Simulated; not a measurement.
## Geometry relaxation, with input and output: IrO2 (part 1 of 5)

- system: IrO2 (slab, 24 atoms in the cell)
- method: DFT PBE, scalar-relativistic, plane waves, PAW, spin-polarised

The structure derives from an entry of the Crystallography Open Database. The input holds or restrains some coordinates. Forces given for the steps count only the free coordinates. It belongs to a series of runs on one base structure; here: clean surface, atoms relaxed.

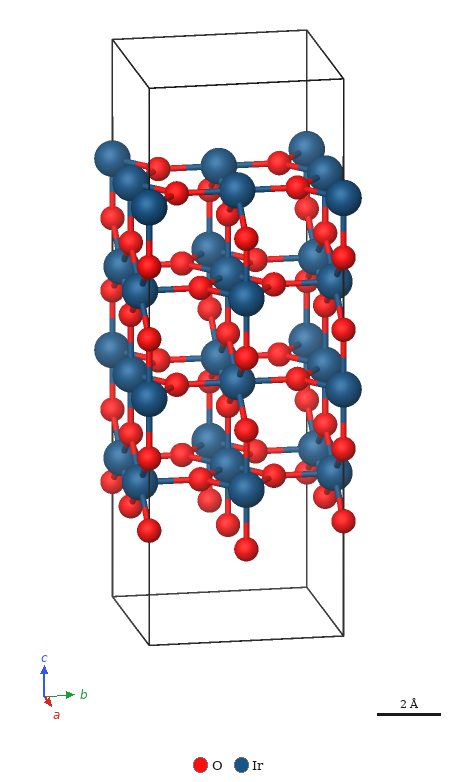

*The input geometry (ball-and-stick view of the 2 × 1 repeat of the cell, with the vacuum cut short, seen slightly off an axis). An atom can appear more than once, as a periodic image.*

**The input**
```yaml
crystal:
  lattice:
    - [3.146, 0.0, 0.0]
    - [0.0, 6.36254682, 0.0]
    - [0.0, 0.0, 31.522572578]
  atoms:
    - { symbol: O, position: [0.0, 0.5, 0.3172329915] }
    - { symbol: O, position: [0.0, 0.0, 0.3418575932] }
    - { symbol: Ir, position: [0.0, 0.5, 0.3800055389], spin: 1.0 }
    - { symbol: Ir, position: [0.5, 0.0, 0.3800055389], spin: 1.0 }
    - { symbol: O, position: [0.5, 0.311, 0.3800055389] }
    - { symbol: O, position: [0.5, 0.689, 0.3800055389] }
    - { symbol: O, position: [0.0, 0.0, 0.4181534845] }
    - { symbol: O, position: [0.0, 0.5, 0.4427780862] }
    - { symbol: Ir, position: [0.0, 0.0, 0.4809260319], spin: 1.0 }
    - { symbol: Ir, position: [0.5, 0.5, 0.4809260319], spin: 1.0 }
    - { symbol: O, position: [0.5, 0.811, 0.4809260319] }
    - { symbol: O, position: [0.5, 0.189, 0.4809260319] }
    - { symbol: O, position: [0.0, 0.5, 0.5190739681] }
    - { symbol: O, position: [0.0, 0.0, 0.5436985698] }
    - { symbol: Ir, position: [0.0, 0.5, 0.5818465155], spin: 1.0 }
    - { symbol: Ir, position: [0.5, 0.0, 0.5818465155], spin: 1.0 }
    - { symbol: O, position: [0.5, 0.311, 0.5818465155] }
    - { symbol: O, position: [0.5, 0.689, 0.5818465155] }
    - { symbol: O, position: [0.0, 0.0, 0.6199944611] }
    - { symbol: O, position: [0.0, 0.5, 0.6446190628] }
    - { symbol: Ir, position: [0.0, 0.0, 0.6827670085], spin: 1.0 }
    - { symbol: Ir, position: [0.5, 0.5, 0.6827670085], spin: 1.0 }
    - { symbol: O, position: [0.5, 0.811, 0.6827670085] }
    - { symbol: O, position: [0.5, 0.189, 0.6827670085] }
basis:
  ecutwfc: 420.0
  fft_grid_basis: typed
kpoints:
  mp_grid: { grid: [8, 4, 1] }
hamiltonian:
  xc: pbe
  pseudopotentials: { kind: paw }
scf:
  occupations: { method: gaussian, width: 0.05 }
output:
  forces: true
  eigenvalues: true
  populations: true
efield:
  axis: 3
  dipole_correction: true
  ramp_width: 0.04
magnetization:
  spin_polarized: true
relax:
  adjacent_minimum: "off"
  f_tol: 0.04
  max_steps: 40
  constraints: [{ sites: [0, 1, 2, 3, 4, 5, 6, 7, 8, 9, 10, 11] }]
```

Run on 4 threads of Intel Xeon (Sapphire Rapids), 32 GiB of memory available, shared host.

Run as:
```bash
dft run input.yaml --threads 4 --pin off --max-ram 8847MiB --backend cpu --events-out ev --progress --plain --runs-dir out
```

**Output**
```
Engine: dft, x86_64-unknown-linux-gnu
Pseudopotentials: kind: paw
Pseudopotential: O, paw, valence charge 6, recommended cutoff 420 eV (normal), O.paw
Pseudopotential: Ir, paw, valence charge 17, recommended cutoff 420 eV (normal), Ir.paw
Functional definition: PBE
  parameter kappa = 0.804
  parameter beta = 0.06672455060314922
  exchange = pbe_x(kappa = kappa, mu = beta*pi^2/3)
  correlation = pbe_c(beta = beta)
Crystal: 24 atoms, lattice volume = 630.974 Å³
Basis set: ecut = 420 eV, 12311 PW (Γ), exchange–correlation on 48×90×432 points (8 copies of the dense FFT grid, shifted against one another)
Bands: 144, of which v1, the nominal top of the filled ones, is band 116 counted from 1 (115 counted from 0)
Symmetry: 4 space group operations
k-points: 15 of 32
Non-local potential: O, projectors of the file, l = 0: 2, l = 1: 2, l = 2: 1
Non-local potential: Ir, projectors of the file, l = 0: 3, l = 1: 2, l = 2: 2, l = 3: 1
PAW form: soft (Blöchl's): semilocal exchange-correlation on the pseudo side does not see the compensation charge
PAW one-centre angular grid: O, 110 points (default); XC on 64 Gauss nodes
PAW one-centre angular grid: Ir, 590 points (default); XC on 64 Gauss nodes
Initial density: superposition of atomic densities (neutral atoms: chi_scale 0, normalization atom)
Starting moments: Σ|m| = 8 μB on 8 of 24 sites
Initial wavefunctions: pseudopotential atomic-orbital guess
Functional: x = pbe(κ = 0.804, μ = 0.2195149727645171), c = pbe(β = 0.06672455060314922)
SCF iter   1: F=—  HF=-104547.106404 eV  |F-HF|=—  |Δ(HF+E_count)|=         —  Δρ=5.98e-2 (↑5.98e-2 ↓4.97e-2)  dr2=1.27e2  dr2_m=5.97e-1  M=5.598 μB ∫|m|=5.907 μB  β_m=1.00  ethr=3.10e-3  p=-0.000 e·Å  D=-1.91e-9 V/Å  ΔV_dip=0.00 eV  dr2_dipole=4.48e1  V_vac-E_F(+/−)=6.61/6.61 eV  ⟨swp⟩=6.0  Hψ=15216  notcnv=0  defer=279
Mixer restart at iter 1: flushing history
efield: sawtooth ramp at fractional position 0.9800 (placed from the atoms, in the widest stretch of the axis that holds none; the zero of the levels goes with the place), width 0.0400; the density the first Hamiltonian is built on has a dipole p = -0.000 e·Å; the dipole correction subtracts the counter field D = -1.91e-9 V/Å, which shifts the + side's vacuum level by +0.00 eV against the − side's; the planar-averaged density in the ramp window peaks in size at 1.7e-7 e/Å³
preconditioner: auto → LDOS  [metal: Δε(μ)=0.004 eV  Ē_g=11.783 eV  σ=0.050 eV  W_gap=0.04  n_scr=140 (ndim 8)  ℏωp=19.2 eV  f_vac=0.561  D(μ)=13.67/eV (n_scr^D=54)]
spin=Collinear: LDOS preconditioning applied to the charge; magnetization (m = ρ↑ − ρ↓) channel mixes plain (no charge-response kernel on spin).
SCF iter   2: F=—  HF=-104538.905981 eV  |F-HF|=—  |Δ(HF+E_count)|=    8.20e0  Δρ=3.77e-2 (↑3.77e-2 ↓3.33e-2)  dr2=5.63e1  dr2_m=1.01e-1  M=5.458 μB ∫|m|=5.690 μB  β_m=0.50  ethr=3.10e-3  p=0.181 e·Å  D=5.20e-2 V/Å  ΔV_dip=-1.64 eV  dr2_dipole=2.02e1  V_vac-E_F(+/−)=5.82/7.46 eV  ⟨swp⟩=2.0  Hψ=7141  notcnv=0  defer=576
density mixer auto → msr1: a metal under ldos (density of states about μ 1.47 of a free-electron gas's, 140 screened modes)
SCF iter   3: F=—  HF=-104536.222819 eV  |F-HF|=—  |Δ(HF+E_count)|=    2.68e0  Δρ=3.82e-2 (↑3.82e-2 ↓3.13e-2)  dr2=1.09e2  dr2_m=5.51e-1  M=3.870 μB ∫|m|=4.152 μB  β_m=0.61  ethr=3.10e-3  p=0.527 e·Å  D=1.51e-1 V/Å  ΔV_dip=-4.77 eV  dr2_dipole=3.96e1  V_vac-E_F(+/−)=4.07/8.84 eV  ⟨swp⟩=3.0  Hψ=7718  notcnv=0  defer=586
SCF iter   4: F=—  HF=-104534.060645 eV  |F-HF|=—  |Δ(HF+E_count)|=    2.16e0  Δρ=1.29e-2 (↑1.29e-2 ↓8.77e-3)  dr2=2.71e0  dr2_m=2.20e-1  M=4.086 μB ∫|m|=4.260 μB  β_m=0.61  ethr=3.10e-3  p=0.372 e·Å  D=1.07e-1 V/Å  ΔV_dip=-3.36 eV  dr2_dipole=7.78e-1  V_vac-E_F(+/−)=4.69/8.05 eV  ⟨swp⟩=2.2  Hψ=7300  notcnv=0  defer=584
SCF iter   5: F=—  HF=-104534.439372 eV  |F-HF|=—  |Δ(HF+E_count)|=   3.79e-1  Δρ=8.43e-3 (↑8.43e-3 ↓4.67e-3)  dr2=1.13e0  dr2_m=1.45e-1  M=3.583 μB ∫|m|=3.730 μB  β_m=0.80  ethr=1.17e-3  p=0.374 e·Å  D=1.07e-1 V/Å  ΔV_dip=-3.38 eV  dr2_dipole=4.19e-1  V_vac-E_F(+/−)=4.65/8.03 eV  ⟨swp⟩=2.0  Hψ=4920  notcnv=0  defer=599
SCF iter   6: F=—  HF=-104534.709053 eV  |F-HF|=—  |Δ(HF+E_count)|=   2.70e-1  Δρ=4.80e-3 (↑4.80e-3 ↓2.50e-3)  dr2=1.91e-1  dr2_m=6.19e-2  M=2.985 μB ∫|m|=3.114 μB  β_m=0.90  ethr=4.85e-4  p=0.380 e·Å  D=1.09e-1 V/Å  ΔV_dip=-3.44 eV  dr2_dipole=3.91e-2  V_vac-E_F(+/−)=4.54/7.97 eV  ⟨swp⟩=2.0  Hψ=4768  notcnv=0  defer=600
SCF iter   7: F=—  HF=-104534.817069 eV  |F-HF|=—  |Δ(HF+E_count)|=         —  Δρ=2.47e-3 (↑1.69e-3 ↓2.47e-3)  dr2=4.96e-2  dr2_m=1.88e-2  M=2.248 μB ∫|m|=2.674 μB  β_m=0.90  ethr=8.24e-5  p=0.397 e·Å  D=1.14e-1 V/Å  ΔV_dip=-3.59 eV  dr2_dipole=1.10e-2  V_vac-E_F(+/−)=4.41/8.00 eV  ⟨swp⟩=2.6  Hψ=7081  notcnv=0  defer=594
SCF iter   8: F=—  HF=-104534.818615 eV  |F-HF|=—  |Δ(HF+E_count)|=   1.55e-3  Δρ=1.74e-3 (↑1.74e-3 ↓1.09e-3)  dr2=3.83e-2  dr2_m=8.92e-3  M=1.977 μB ∫|m|=2.563 μB  β_m=0.86  ethr=2.14e-5  p=0.392 e·Å  D=1.12e-1 V/Å  ΔV_dip=-3.54 eV  dr2_dipole=1.13e-2  V_vac-E_F(+/−)=4.40/7.94 eV  ⟨swp⟩=2.6  Hψ=7474  notcnv=0  defer=592
SCF iter   9: F=—  HF=-104534.819617 eV  |F-HF|=—  |Δ(HF+E_count)|=   1.00e-3  Δρ=7.63e-4 (↑7.63e-4 ↓6.56e-4)  dr2=1.64e-2  dr2_m=1.72e-3  M=1.971 μB ∫|m|=2.524 μB  β_m=0.93  ethr=1.65e-5  p=0.388 e·Å  D=1.11e-1 V/Å  ΔV_dip=-3.51 eV  dr2_dipole=5.24e-3  V_vac-E_F(+/−)=4.40/7.91 eV  ⟨swp⟩=2.0  Hψ=6452  notcnv=0  defer=590
SCF iter  10: F=—  HF=-104534.820526 eV  |F-HF|=—  |Δ(HF+E_count)|=   9.10e-4  Δρ=4.38e-4 (↑4.38e-4 ↓3.80e-4)  dr2=5.07e-3  dr2_m=6.20e-4  M=1.873 μB ∫|m|=2.455 μB  β_m=0.96  ethr=7.07e-6  p=0.385 e·Å  D=1.10e-1 V/Å  ΔV_dip=-3.48 eV  dr2_dipole=1.74e-3  V_vac-E_F(+/−)=4.40/7.88 eV  ⟨swp⟩=2.0  Hψ=6453  notcnv=0  defer=591
SCF iter  11: F=—  HF=-104534.820848 eV  |F-HF|=—  |Δ(HF+E_count)|=   3.22e-4  Δρ=2.97e-4 (↑2.97e-4 ↓2.97e-4)  dr2=1.35e-3  dr2_m=3.61e-4  M=1.775 μB ∫|m|=2.395 μB  β_m=0.98  ethr=2.18e-6  p=0.382 e·Å  D=1.10e-1 V/Å  ΔV_dip=-3.45 eV  dr2_dipole=1.75e-4  V_vac-E_F(+/−)=4.40/7.85 eV  ⟨swp⟩=2.0  Hψ=6474  notcnv=0  defer=591
SCF iter  12: F=—  HF=-104534.821048 eV  |F-HF|=—  |Δ(HF+E_count)|=   2.00e-4  Δρ=2.82e-4 (↑1.83e-4 ↓2.82e-4)  dr2=1.92e-3  dr2_m=1.68e-4  M=1.699 μB ∫|m|=2.342 μB  β_m=0.94  ethr=5.82e-7  p=0.380 e·Å  D=1.09e-1 V/Å  ΔV_dip=-3.43 eV  dr2_dipole=8.57e-4  V_vac-E_F(+/−)=4.39/7.83 eV  ⟨swp⟩=3.0  Hψ=8135  notcnv=0  defer=593
SCF iter  13: F=—  HF=-104534.821145 eV  |F-HF|=—  |Δ(HF+E_count)|=   9.73e-5  Δρ=1.47e-4 (↑1.41e-4 ↓1.47e-4)  dr2=6.90e-4  dr2_m=9.60e-5  M=1.697 μB ∫|m|=2.340 μB  β_m=0.97  ethr=5.82e-7  p=0.381 e·Å  D=1.09e-1 V/Å  ΔV_dip=-3.45 eV  dr2_dipole=4.25e-4  V_vac-E_F(+/−)=4.39/7.84 eV  ⟨swp⟩=2.2  Hψ=6433  notcnv=0  defer=591
SCF iter  14: F=—  HF=-104534.821244 eV  |F-HF|=—  |Δ(HF+E_count)|=   9.94e-5  Δρ=8.33e-5 (↑7.41e-5 ↓8.33e-5)  dr2=9.15e-5  dr2_m=2.23e-5  M=1.658 μB ∫|m|=2.312 μB  β_m=0.96  ethr=2.97e-7  p=0.383 e·Å  D=1.10e-1 V/Å  ΔV_dip=-3.47 eV  dr2_dipole=3.68e-5  V_vac-E_F(+/−)=4.38/7.85 eV  ⟨swp⟩=2.0  Hψ=7080  notcnv=0  defer=591
SCF iter  15: F=—  HF=-104534.821290 eV  |F-HF|=—  |Δ(HF+E_count)|=   4.53e-5  Δρ=4.75e-5 (↑4.27e-5 ↓4.75e-5)  dr2=1.46e-5  dr2_m=8.25e-6  M=1.629 μB ∫|m|=2.292 μB  β_m=0.98  ethr=3.95e-8  p=0.384 e·Å  D=1.10e-1 V/Å  ΔV_dip=-3.47 eV  dr2_dipole=1.29e-6  V_vac-E_F(+/−)=4.38/7.85 eV  ⟨swp⟩=3.0  Hψ=8858  notcnv=0  defer=591
SCF iter  16: F=—  HF=-104534.821296 eV  |F-HF|=—  |Δ(HF+E_count)|=   6.67e-6  Δρ=2.62e-5 (↑2.62e-5 ↓2.47e-5)  dr2=5.28e-6  dr2_m=2.93e-6  M=1.623 μB ∫|m|=2.288 μB  β_m=0.99  ethr=6.31e-9  p=0.384 e·Å  D=1.10e-1 V/Å  ΔV_dip=-3.47 eV  dr2_dipole=3.41e-7  V_vac-E_F(+/−)=4.38/7.85 eV  ⟨swp⟩=16.5  Hψ=25584  notcnv=0
SCF iter  17: F=—  HF=-104534.821307 eV  |F-HF|=—  |Δ(HF+E_count)|=   1.07e-5  Δρ=2.29e-5 (↑2.29e-5 ↓1.89e-5)  dr2=7.19e-6  dr2_m=2.06e-6  M=1.614 μB ∫|m|=2.280 μB  β_m=1.00  ethr=2.28e-9  p=0.384 e·Å  D=1.10e-1 V/Å  ΔV_dip=-3.47 eV  dr2_dipole=9.71e-7  V_vac-E_F(+/−)=4.38/7.85 eV  ⟨swp⟩=8.0  Hψ=15516  notcnv=0
SCF iter  18: F=-104534.821315 eV  HF=-104534.821316 eV  |F-HF|=5.54e-7  |Δ(HF+E_count)|=   8.58e-6  Δρ=1.87e-5 (↑1.87e-5 ↓1.54e-5)  dr2=2.18e-6  dr2_m=1.49e-6  M=1.605 μB ∫|m|=2.272 μB  ethr=2.28e-9  p=0.384 e·Å  D=1.10e-1 V/Å  ΔV_dip=-3.47 eV  dr2_dipole=5.08e-7  V_vac-E_F(+/−)=4.38/7.85 eV  ⟨swp⟩=8.2  Hψ=15405  notcnv=0
SCF 1 converged in 18 iterations: F = -104534.821315 eV  dr2 = 2.18e-6
  greatest PAW one-centre occupation: 1.000 electrons in one spin orbital (limit 2), on the Ir atom at site 2 (counted from 0), in its partial waves of l = 0
relax step   1: F+E_penalty+E_count = -104534.82131508 eV  Δ(F+E_penalty+E_count) = +0.000e0 eV  max|allowed force component| = 1.042e0 eV/Å  Δτ_max = 0.0000 Å  (18 SCF iters, dr2 threshold 4.00e-5 eV, accepted)
Initial density: handed on by an earlier stage of this run
Starting moments: Σ|m| = 8 μB on 8 of 24 sites; this step starts from the density that it was given
Initial wavefunctions: those handed on with the density
iter 1 solved again at ethr=2.34e-4 eV; its pass at ethr=3.10e-3 eV (dr2=5.44e-1 eV) is discarded
```

Cost: the PBE relaxation behind this (24 atoms in its input) took 6.3 min of wall time on 4 threads of Intel Xeon Platinum 8488C (Sapphire Rapids). The machine was shared with other jobs. The program was a development build.
